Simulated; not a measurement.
# YZn: phonon dispersion

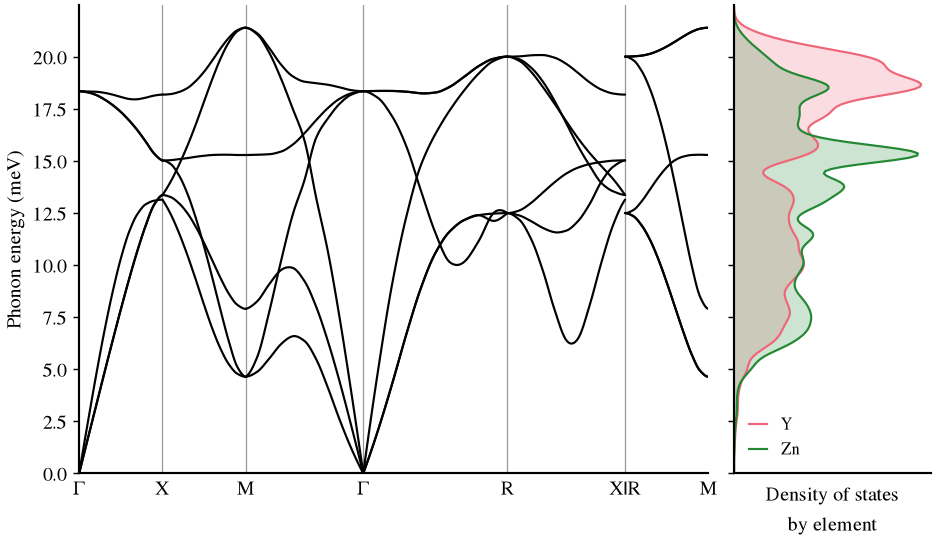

YZn, cubic, space group Pm3̄m (No. 221), with a = 3.521 Å. The phonons were computed with PBEsol by linear response on a 4 × 4 × 4 mesh of wavevectors (a plane-wave cutoff of 420 eV and 12 × 12 × 12 k-points), at the computed lattice constants. The density of states is smoothed a little.

Half of the modes lie below 14.6 meV. The slopes of the acoustic branches next to Γ give speeds of sound towards X of 2.7 km/s for the two transverse waves and 4.0 km/s for the longitudinal one. With these modes the heat capacity at 300 K is 97 % of the Dulong–Petit value. The zero-point energy comes to 20.9 meV per atom.

```
point                 frequencies (meV)
    Γ               0.0 (3×), 18.3 (3×)
    X  13.1, 13.4 (2×), 15.0 (2×), 18.2
    M    4.6 (2×), 7.9, 15.3, 21.4 (2×)
    R              12.5 (3×), 20.0 (3×)
```

Cost of the run (DFPT phonons, PBEsol, YZn, 2 atoms, k-mesh 12×12×12, cutoff 420 eV, q-mesh 4×4×4): 3.7 min of wall time on 4 threads of Arm Neoverse V2, shared host.
